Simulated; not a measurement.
# C4H6: a spread of methods and bases

How do the results and run time of C4H6 respond when the settings are drawn wide?

Program: an electronic-structure code, Gaussian basis. Level of theory: the settings change from run to run. These are calculated values, not measurements.

## Step 1: The geometry

The structure was relaxed beforehand with PBE0-D4 in a triple-zeta def2 set.

SMILES `C#CCC`, 10 atoms, charge 0, spin multiplicity 1.

Atoms are counted from 1 here; the program's logs count them from 0.

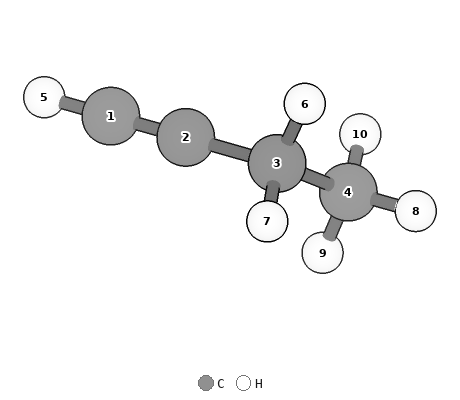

The structure; carbon grey, hydrogen white; atoms are numbered from 1 in the order of the file.

## Step 2: LC-wPBE/aug-pcseg-2

Set apart from the defaults: unrestricted orbitals.

Contents of in.yaml:

```yaml
crystal:
  periodic: [false, false, false]
  atoms:
    - {symbol: C, position_ang: [-0.705120, 1.672891, -1.383081]}
    - {symbol: C, position_ang: [-0.052710, 0.883968, -0.755842]}
    - {symbol: C, position_ang: [0.713204, -0.081951, 0.013991]}
    - {symbol: C, position_ang: [-0.167039, -0.996434, 0.861650]}
    - {symbol: H, position_ang: [-1.277070, 2.375036, -1.941814]}
    - {symbol: H, position_ang: [1.320419, -0.679944, -0.673641]}
    - {symbol: H, position_ang: [1.418807, 0.456898, 0.655013]}
    - {symbol: H, position_ang: [0.447580, -1.704386, 1.421245]}
    - {symbol: H, position_ang: [-0.757620, -0.416002, 1.572259]}
    - {symbol: H, position_ang: [-0.857451, -1.561176, 0.233119]}
basis:
  gaussian: {orbitals: aug-pcseg-2}
magnetization: {spin_polarized: true, initial_magnetization: 0}
hamiltonian: {xc: {name: LC-wPBE}}
output: {forces: true}
```

On the command line:

```sh
$ dft run in.yaml --threads 2 --pin off --events-out ev --progress --plain --max-ram 4352MiB
```

The program printed:

```text
Functional definition: LC-wPBE
  name "LC-wPBE"
  cite "Vydrov & Scuseria, J. Chem. Phys. 125, 234109 (2006) doi:10.1063/1.2409292"
  cite "Heyd & Scuseria, J. Chem. Phys. 120, 7274 (2004) doi:10.1063/1.1668634"
  cite "Ernzerhof & Perdew, J. Chem. Phys. 109, 3313 (1998) doi:10.1063/1.476928"
  cite "Perdew, Burke & Ernzerhof, Phys. Rev. Lett. 77, 3865 (1996) doi:10.1103/PhysRevLett.77.3865"
  parent pbe
  parameter omega = 0.4/bohr
  exchange = pbe_x_sr(omega) + exact_x_lr(omega)
  correlation = pbe_c
1178 factors; their error is unknown
758 factors; integrals over basis functions are off by at most 3.9e-5 eV
mean field evaluation 1: about -4238.2883 eV, gradient 3.1e1 eV
mean field evaluation 2: about -4241.1897 eV, gradient 1.8e1 eV
mean field evaluation 4: about -4242.7318 eV, gradient 1.8e0 eV
mean field evaluation 8: about -4242.6916 eV, gradient 3.5e-1 eV
mean field evaluation 16: about -4242.6919 eV, gradient 3.8e-5 eV
mean field -4242.69188565 eV, -155.9160509978 hartree, gradient 3.7e-5 eV, S^2 0.000000; 0 other end points of the search recorded, 0 dependent functions left out
the calculation of the forces begins
reference -4242.69188566 eV, -155.9160509982 hartree; 15, 15 occupied and 307, 307 virtual orbitals, 1178 factors
Total energy: -4242.69188566 eV, -155.9160509982 hartree
Atom 0 at    -0.705120     1.672891    -1.383081 Å, force     0.464270    -0.545323     0.433358 eV/Å
Atom 1 at    -0.052710     0.883968    -0.755842 Å, force    -0.547422     0.636444    -0.505543 eV/Å
Atom 2 at     0.713204    -0.081951     0.013991 Å, force     0.210490    -0.185980     0.144034 eV/Å
Atom 3 at    -0.167039    -0.996434     0.861650 Å, force    -0.002292     0.006315    -0.005284 eV/Å
Atom 4 at    -1.277070     2.375036    -1.941814 Å, force    -0.014518     0.014850    -0.011675 eV/Å
Atom 5 at     1.320419    -0.679944    -0.673641 Å, force    -0.070994     0.065912     0.059087 eV/Å
Atom 6 at     1.418807     0.456898     0.655013 Å, force    -0.080291    -0.042688    -0.067818 eV/Å
Atom 7 at     0.447580    -1.704386     1.421245 Å, force    -0.052010     0.053971    -0.042156 eV/Å
Atom 8 at    -0.757620    -0.416002     1.572259 Å, force     0.042778    -0.042202    -0.049387 eV/Å
Atom 9 at    -0.857451    -1.561176     0.233119 Å, force     0.049987     0.038703     0.045384 eV/Å
Dipole moment:     0.073707    -0.121425     0.098407 e Å
```

It took 8.5 s on 2 threads of Intel Xeon 6975P-C, shared host; peak memory 0.84 GiB.

Largest force 0.980 eV/Å, dipole 0.83 D, ⟨S²⟩ 0.000.

## Step 3: wB97X/def2-TZVPD

Set apart from the defaults: high accuracy.

in.yaml: that of step 2 with these lines changed.

```diff
@@ -14,5 +14,5 @@
 basis:
-  gaussian: {orbitals: aug-pcseg-2}
-magnetization: {spin_polarized: true, initial_magnetization: 0}
-hamiltonian: {xc: {name: LC-wPBE}}
+  gaussian: {orbitals: def2-TZVPD}
+hamiltonian: {xc: {name: wB97X}}
+accuracy: high
 output: {forces: true}
```

The command is unchanged.

The program printed:

```text
Functional definition: wB97X
  name "wB97X"
  cite "Chai & Head-Gordon, J. Chem. Phys. 128, 084106 (2008) doi:10.1063/1.2834918"
  cite "Becke, J. Chem. Phys. 107, 8554 (1997) doi:10.1063/1.475007"
  parameter omega = 0.3/bohr
  parameter cx = 0.157706
  parameter cx1 = 0.726479
  parameter cx2 = 1.04760
  parameter cx3 = -5.70635
  parameter cx4 = 13.2794
  parameter css1 = -4.33879
  parameter css2 = 18.2308
  parameter css3 = -31.7430
  parameter css4 = 17.2901
  parameter cos1 = 2.37031
  parameter cos2 = -11.3995
  parameter cos3 = 6.58405
  parameter cos4 = -3.78132
  # The coefficients of nought are those of the uniform gas.
  exchange = spin_sum(e_x_unif_sr(omega)*poly(b97_u_x, 1 - cx, cx1, cx2, cx3, cx4)) + cx*exact_x_sr(omega)
      + exact_x_lr(omega)
  correlation = spin_sum(e_c_pw_same_spin*poly(b97_u_same, 1, css1, css2, css3, css4))
      + integral(e_c_pw_opposite_spin*poly(b97_u_opposite, 1, cos1, cos2, cos3, cos4))
3246 factors; integrals over basis functions are off by at most 3.6e-9 eV
519 factors; integrals over basis functions are off by at most 2.0e-9 eV
mean field evaluation 1: about -4240.5477 eV, gradient 4.1e1 eV
mean field evaluation 2: about -4242.9851 eV, gradient 2.5e1 eV
mean field evaluation 4: about -4244.3796 eV, gradient 2.4e0 eV
mean field evaluation 8: about -4244.3953 eV, gradient 2.4e-2 eV
mean field evaluation 16: about -4244.3953 eV, gradient 1.0e-5 eV
mean field -4244.39531452 eV, -155.9786508542 hartree, gradient 3.6e-8 eV, S^2 0.000000; 0 other end points of the search recorded, 0 dependent functions left out
the calculation of the forces begins
reference -4244.39531080 eV, -155.9786507175 hartree; 15, 15 occupied and 187, 187 virtual orbitals, 3246 factors
Total energy: -4244.39531080 eV, -155.9786507175 hartree
Atom 0 at    -0.705120     1.672891    -1.383081 Å, force     0.215215    -0.256403     0.204343 eV/Å
Atom 1 at    -0.052710     0.883968    -0.755842 Å, force    -0.364975     0.435071    -0.346484 eV/Å
Atom 2 at     0.713204    -0.081951     0.013991 Å, force     0.283054    -0.174299     0.128634 eV/Å
Atom 3 at    -0.167039    -0.996434     0.861650 Å, force    -0.040530    -0.048451     0.044409 eV/Å
Atom 4 at    -1.277070     2.375036    -1.941814 Å, force    -0.013305     0.013596    -0.010677 eV/Å
Atom 5 at     1.320419    -0.679944    -0.673641 Å, force    -0.038411     0.034501     0.032806 eV/Å
Atom 6 at     1.418807     0.456898     0.655013 Å, force    -0.043392    -0.024122    -0.035697 eV/Å
Atom 7 at     0.447580    -1.704386     1.421245 Å, force    -0.023866     0.019589    -0.014844 eV/Å
Atom 8 at    -0.757620    -0.416002     1.572259 Å, force     0.012040    -0.011058    -0.014562 eV/Å
Atom 9 at    -0.857451    -1.561176     0.233119 Å, force     0.014170     0.011577     0.012074 eV/Å
Dipole moment:     0.074765    -0.120169     0.097253 e Å
```

Wall time 20 s (2 threads of Intel Xeon 6975P-C, shared host); peak memory 1.1 GiB.

Largest force 0.665 eV/Å, dipole 0.82 D.

## Step 4: B97M-V/6-31++G**

Options: multiplicity 3, high accuracy.

in.yaml: that of step 3 with these lines changed.

```diff
@@ -14,4 +14,5 @@
 basis:
-  gaussian: {orbitals: def2-TZVPD}
-hamiltonian: {xc: {name: wB97X}}
+  gaussian: {orbitals: "6-31++G**"}
+magnetization: {spin_polarized: true, initial_magnetization: 2}
+hamiltonian: {xc: {name: B97M-V}}
 accuracy: high
```

Same command.

The program printed:

```text
Functional definition: B97M-V
  name "B97M-V"
  cite "Mardirossian & Head-Gordon, J. Chem. Phys. 142, 074111 (2015) doi:10.1063/1.4907719"
  cite "Becke, J. Chem. Phys. 107, 8554 (1997) doi:10.1063/1.475007"
  cite "Vydrov & Van Voorhis, J. Chem. Phys. 133, 244103 (2010) doi:10.1063/1.3521275"
  # Of w^i u^j: cxij and so on, Table III.
  parameter cx00 = 1.000
  parameter cx01 = 1.308
  parameter cx02 = 1.901
  parameter cx10 = 0.416
  parameter cx11 = 3.070
  parameter css00 = 1.000
  parameter css02 = -1.855
  parameter css10 = -5.668
  parameter css32 = -20.497
  parameter css42 = -20.364
  parameter cos00 = 1.000
  parameter cos01 = 1.573
  parameter cos03 = -6.298
  parameter cos10 = 2.535
  parameter cos32 = -6.427
  parameter b = 6.0
  parameter c = 0.01
  gx(w, u) = cx00 + cx01*u + cx02*u^2 + (cx10 + cx11*u)*w
  gss(w, u) = css00 + css02*u^2 + css10*w + (css32*w^3 + css42*w^4)*u^2
  gos(w, u) = cos00 + cos01*u + cos03*u^3 + cos10*w + cos32*w^3*u^2
  exchange = spin_sum(e_x_unif_s*gx(b97_w, b97_u_x))
  correlation = spin_sum(e_c_pw_mod_same_spin*gss(b97_w, b97_u_same))
      + integral(e_c_pw_mod_opposite_spin*gos(b97_w_opposite, b97_u_opposite)) + vv10(b, c)
2411 factors; integrals over basis functions are off by at most 3.3e-9 eV
mean field evaluation 1: about -4226.7284 eV, gradient 4.6e1 eV
mean field evaluation 2: about -4210.5010 eV, gradient 6.8e1 eV
mean field evaluation 4: about -4237.9362 eV, gradient 9.4e0 eV
mean field evaluation 8: about -4238.4748 eV, gradient 1.2e0 eV
mean field evaluation 16: about -4238.7619 eV, gradient 4.8e-1 eV
mean field evaluation 32: about -4238.7741 eV, gradient 5.7e-3 eV
mean field evaluation 64: about -4237.9226 eV, gradient 6.3e0 eV
mean field evaluation 96: about -4238.3955 eV, gradient 1.1e-1 eV
mean field -4238.77409266 eV, -155.7720747609 hartree, gradient 1.5e-8 eV, S^2 2.006515; 10 other end points of the search recorded, 0 dependent functions left out
the calculation of the forces begins
reference -4238.77410025 eV, -155.7720750400 hartree; 16, 14 occupied and 96, 98 virtual orbitals, 2411 factors
Total energy: -4238.77410025 eV, -155.7720750400 hartree
Atom 0 at    -0.705120     1.672891    -1.383081 Å, force    -6.164206     7.725451    -6.162866 eV/Å
Atom 1 at    -0.052710     0.883968    -0.755842 Å, force     6.456546    -8.215351     6.567290 eV/Å
Atom 2 at     0.713204    -0.081951     0.013991 Å, force    -0.454653     1.242804    -1.016173 eV/Å
Atom 3 at    -0.167039    -0.996434     0.861650 Å, force    -0.379406    -0.305631     0.286348 eV/Å
Atom 4 at    -1.277070     2.375036    -1.941814 Å, force     0.147565    -0.136551     0.105470 eV/Å
Atom 5 at     1.320419    -0.679944    -0.673641 Å, force     0.052216    -0.259821    -0.088153 eV/Å
Atom 6 at     1.418807     0.456898     0.655013 Å, force     0.070271     0.040396     0.251471 eV/Å
Atom 7 at     0.447580    -1.704386     1.421245 Å, force     0.153164    -0.084387     0.059320 eV/Å
Atom 8 at    -0.757620    -0.416002     1.572259 Å, force     0.057005    -0.029232    -0.032571 eV/Å
Atom 9 at    -0.857451    -1.561176     0.233119 Å, force     0.061498     0.022321     0.029863 eV/Å
Dipole moment:    -0.107192     0.105041    -0.078687 e Å
```

It took 6.9 min on 2 threads of Intel Xeon 6975P-C, shared host; peak memory 1.1 GiB.

Largest force 12.341 eV/Å, dipole 0.81 D, ⟨S²⟩ 2.007.

## Step 5: LC-wPBE/aug-pcseg-2

Set apart from the defaults: charge -1, multiplicity 2, atoms shaken by 0.15 Å.

Contents of in.yaml:

```yaml
crystal:
  periodic: [false, false, false]
  atoms:
    - {symbol: C, position_ang: [-0.719624, 1.657137, -1.162666]}
    - {symbol: C, position_ang: [-0.060520, 0.912093, -0.894501]}
    - {symbol: C, position_ang: [0.457233, 0.187625, 0.066766]}
    - {symbol: C, position_ang: [-0.081158, -1.039057, 1.159264]}
    - {symbol: H, position_ang: [-1.133343, 2.284871, -1.753708]}
    - {symbol: H, position_ang: [1.177139, -0.489491, -0.583622]}
    - {symbol: H, position_ang: [1.381992, 0.545922, 0.535740]}
    - {symbol: H, position_ang: [0.348602, -1.962110, 1.604181]}
    - {symbol: H, position_ang: [-0.815972, -0.594914, 1.300438]}
    - {symbol: H, position_ang: [-1.042933, -1.547783, -0.030678]}
basis:
  gaussian: {orbitals: aug-pcseg-2}
total_charge: -1
magnetization: {spin_polarized: true, initial_magnetization: 1}
hamiltonian: {xc: {name: LC-wPBE}}
```

The command is unchanged.

The program printed:

```text
Functional definition: LC-wPBE
  name "LC-wPBE"
  cite "Vydrov & Scuseria, J. Chem. Phys. 125, 234109 (2006) doi:10.1063/1.2409292"
  cite "Heyd & Scuseria, J. Chem. Phys. 120, 7274 (2004) doi:10.1063/1.1668634"
  cite "Ernzerhof & Perdew, J. Chem. Phys. 109, 3313 (1998) doi:10.1063/1.476928"
  cite "Perdew, Burke & Ernzerhof, Phys. Rev. Lett. 77, 3865 (1996) doi:10.1103/PhysRevLett.77.3865"
  parent pbe
  parameter omega = 0.4/bohr
  exchange = pbe_x_sr(omega) + exact_x_lr(omega)
  correlation = pbe_c
1178 factors; their error is unknown
762 factors; integrals over basis functions are off by at most 2.9e-5 eV
mean field evaluation 1: about -4225.4408 eV, gradient 3.4e1 eV
mean field evaluation 2: about -4226.5366 eV, gradient 3.2e1 eV
mean field evaluation 4: about -4232.2464 eV, gradient 1.5e0 eV
mean field evaluation 8: about -4232.4244 eV, gradient 3.6e-1 eV
mean field evaluation 16: about -4232.4113 eV, gradient 3.5e-2 eV
mean field evaluation 32: about -4232.4133 eV, gradient 2.3e-3 eV
mean field evaluation 64: about -4232.2094 eV, gradient 1.5e0 eV
a density is far from that of the atoms, so the factors are made again for it
1973 factors; integrals over basis functions are off by at most 6.0e-4 eV
778 factors; integrals over basis functions are off by at most 2.9e-5 eV
mean field -4232.41319835 eV, -155.5383162066 hartree, gradient 1.0e-5 eV, S^2 0.750229; 0 other end points of the search recorded, 0 dependent functions left out
reference -4232.41319835 eV, -155.5383162068 hartree; 16, 15 occupied and 306, 307 virtual orbitals, 1973 factors
Total energy: -4232.41319835 eV, -155.5383162068 hartree
```

Run time: 50 s. Hardware: 2 threads of Intel Xeon 6975P-C, shared host; peak memory 1.6 GiB.

⟨S²⟩ 0.750.

## Step 6: SVWN5/6-31++G**

Options: high accuracy.

Contents of in.yaml:

```yaml
crystal:
  periodic: [false, false, false]
  atoms:
    - {symbol: C, position_ang: [-0.705120, 1.672891, -1.383081]}
    - {symbol: C, position_ang: [-0.052710, 0.883968, -0.755842]}
    - {symbol: C, position_ang: [0.713204, -0.081951, 0.013991]}
    - {symbol: C, position_ang: [-0.167039, -0.996434, 0.861650]}
    - {symbol: H, position_ang: [-1.277070, 2.375036, -1.941814]}
    - {symbol: H, position_ang: [1.320419, -0.679944, -0.673641]}
    - {symbol: H, position_ang: [1.418807, 0.456898, 0.655013]}
    - {symbol: H, position_ang: [0.447580, -1.704386, 1.421245]}
    - {symbol: H, position_ang: [-0.757620, -0.416002, 1.572259]}
    - {symbol: H, position_ang: [-0.857451, -1.561176, 0.233119]}
basis:
  gaussian: {orbitals: "6-31++G**"}
hamiltonian: {xc: {name: SVWN5}}
accuracy: high
output: {forces: true}
```

Same command.

The program printed:

```text
Functional definition: SVWN5
  name "SVWN5"
  cite "Dirac, Proc. Camb. Phil. Soc. 26, 376 (1930) doi:10.1017/S0305004100016108"
  cite "Slater, Phys. Rev. 81, 385 (1951) doi:10.1103/PhysRev.81.385"
  cite "Vosko, Wilk & Nusair, Can. J. Phys. 58, 1200 (1980) doi:10.1139/p80-159"
  exchange = slater_x
  correlation = vwn5_c
2411 factors; integrals over basis functions are off by at most 3.3e-9 eV
mean field evaluation 1: about -4187.9937 eV, gradient 7.8e1 eV
mean field evaluation 2: about -4160.7172 eV, gradient 1.2e2 eV
mean field evaluation 4: about -4202.8188 eV, gradient 2.3e1 eV
mean field evaluation 8: about -4204.0441 eV, gradient 2.2e-1 eV
mean field evaluation 16: about -4204.0443 eV, gradient 9.1e-6 eV
mean field -4204.04426655 eV, -154.4957771921 hartree, gradient 4.9e-8 eV, S^2 0.000000; 0 other end points of the search recorded, 0 dependent functions left out
the calculation of the forces begins
reference -4204.04427280 eV, -154.4957774218 hartree; 15, 15 occupied and 97, 97 virtual orbitals, 2411 factors
Total energy: -4204.04427280 eV, -154.4957774218 hartree
Atom 0 at    -0.705120     1.672891    -1.383081 Å, force    -0.725630     0.881403    -0.700487 eV/Å
Atom 1 at    -0.052710     0.883968    -0.755842 Å, force     1.089561    -1.350266     1.074444 eV/Å
Atom 2 at     0.713204    -0.081951     0.013991 Å, force    -0.657693     0.151059    -0.080110 eV/Å
Atom 3 at    -0.167039    -0.996434     0.861650 Å, force     0.306264     0.283703    -0.265442 eV/Å
Atom 4 at    -1.277070     2.375036    -1.941814 Å, force    -0.283845     0.343979    -0.273406 eV/Å
Atom 5 at     1.320419    -0.679944    -0.673641 Å, force     0.254827    -0.240976    -0.252248 eV/Å
Atom 6 at     1.418807     0.456898     0.655013 Å, force     0.292387     0.191865     0.253673 eV/Å
Atom 7 at     0.447580    -1.704386     1.421245 Å, force     0.219951    -0.267712     0.212667 eV/Å
Atom 8 at    -0.757620    -0.416002     1.572259 Å, force    -0.229293     0.217948     0.266180 eV/Å
Atom 9 at    -0.857451    -1.561176     0.233119 Å, force    -0.266530    -0.211004    -0.235270 eV/Å
Dipole moment:     0.080383    -0.127530     0.103134 e Å
```

Run time: 2.8 s. Hardware: 2 threads of Intel Xeon 6975P-C, shared host; peak memory 0.34 GiB.

Largest force 2.041 eV/Å, dipole 0.88 D.

## Step 7: wB97X/def2-TZVPD

Options: atoms shaken by 0.15 Å.

Contents of in.yaml:

```yaml
crystal:
  periodic: [false, false, false]
  atoms:
    - {symbol: C, position_ang: [-0.605297, 1.885519, -1.471763]}
    - {symbol: C, position_ang: [-0.120427, 0.758151, -0.862281]}
    - {symbol: C, position_ang: [0.748326, -0.381098, 0.103294]}
    - {symbol: C, position_ang: [0.323830, -0.804638, 0.787038]}
    - {symbol: H, position_ang: [-1.598148, 2.181762, -2.041877]}
    - {symbol: H, position_ang: [1.273415, -0.697407, -0.914700]}
    - {symbol: H, position_ang: [1.334244, 0.256113, 0.924808]}
    - {symbol: H, position_ang: [0.539294, -1.575230, 1.372277]}
    - {symbol: H, position_ang: [-0.960304, -0.454319, 1.365438]}
    - {symbol: H, position_ang: [-0.599508, -1.520024, 0.261554]}
basis:
  gaussian: {orbitals: def2-TZVPD}
hamiltonian: {xc: {name: wB97X}}
output: {forces: true}
```

The command is unchanged.

The program printed:

```text
Functional definition: wB97X
  name "wB97X"
  cite "Chai & Head-Gordon, J. Chem. Phys. 128, 084106 (2008) doi:10.1063/1.2834918"
  cite "Becke, J. Chem. Phys. 107, 8554 (1997) doi:10.1063/1.475007"
  parameter omega = 0.3/bohr
  parameter cx = 0.157706
  parameter cx1 = 0.726479
  parameter cx2 = 1.04760
  parameter cx3 = -5.70635
  parameter cx4 = 13.2794
  parameter css1 = -4.33879
  parameter css2 = 18.2308
  parameter css3 = -31.7430
  parameter css4 = 17.2901
  parameter cos1 = 2.37031
  parameter cos2 = -11.3995
  parameter cos3 = 6.58405
  parameter cos4 = -3.78132
  # The coefficients of nought are those of the uniform gas.
  exchange = spin_sum(e_x_unif_sr(omega)*poly(b97_u_x, 1 - cx, cx1, cx2, cx3, cx4)) + cx*exact_x_sr(omega)
      + exact_x_lr(omega)
  correlation = spin_sum(e_c_pw_same_spin*poly(b97_u_same, 1, css1, css2, css3, css4))
      + integral(e_c_pw_opposite_spin*poly(b97_u_opposite, 1, cos1, cos2, cos3, cos4))
1002 factors; their error is unknown
397 factors; integrals over basis functions are off by at most 1.2e-5 eV
mean field evaluation 1: about -4209.0395 eV, gradient 7.5e1 eV
mean field evaluation 2: about -4208.1779 eV, gradient 7.4e1 eV
mean field evaluation 4: about -4220.0549 eV, gradient 7.9e0 eV
mean field evaluation 8: about -4220.2109 eV, gradient 2.3e-1 eV
mean field evaluation 16: about -4220.1985 eV, gradient 1.4e-3 eV
mean field -4220.19847730 eV, -155.0894334877 hartree, gradient 6.7e-5 eV, S^2 0.000000; 0 other end points of the search recorded, 0 dependent functions left out
the calculation of the forces begins
reference -4220.19843962 eV, -155.0894321029 hartree; 15, 15 occupied and 187, 187 virtual orbitals, 1002 factors
Total energy: -4220.19843962 eV, -155.0894321029 hartree
Atom 0 at    -0.605297     1.885519    -1.471763 Å, force     0.563084    -7.826426     2.848896 eV/Å
Atom 1 at    -0.120427     0.758151    -0.862281 Å, force    -2.082807     6.851233    -2.457460 eV/Å
Atom 2 at     0.748326    -0.381098     0.103294 Å, force    47.520956    52.357418   -73.178305 eV/Å
Atom 3 at     0.323830    -0.804638     0.787038 Å, force   -57.585952   -49.581114    68.910675 eV/Å
Atom 4 at    -1.598148     2.181762    -2.041877 Å, force     2.685655    -0.356649     1.357932 eV/Å
Atom 5 at     1.273415    -0.697407    -0.914700 Å, force     0.214247    -0.186690     2.445416 eV/Å
Atom 6 at     1.334244     0.256113     0.924808 Å, force     2.075919     1.535468    -3.005361 eV/Å
Atom 7 at     0.539294    -1.575230     1.372277 Å, force     1.907821    -2.546501     3.248934 eV/Å
Atom 8 at    -0.960304    -0.454319     1.365438 Å, force     4.010654     0.330214    -0.428125 eV/Å
Atom 9 at    -0.599508    -1.520024     0.261554 Å, force     0.690423    -0.576954     0.257399 eV/Å
Dipole moment:     0.063423    -0.265219     0.192087 e Å
```

It took 5.5 s on 2 threads of Intel Xeon 6975P-C, shared host; peak memory 0.51 GiB.

Largest force 102.582 eV/Å, dipole 1.60 D.

(Continued in part 2 of 2.)
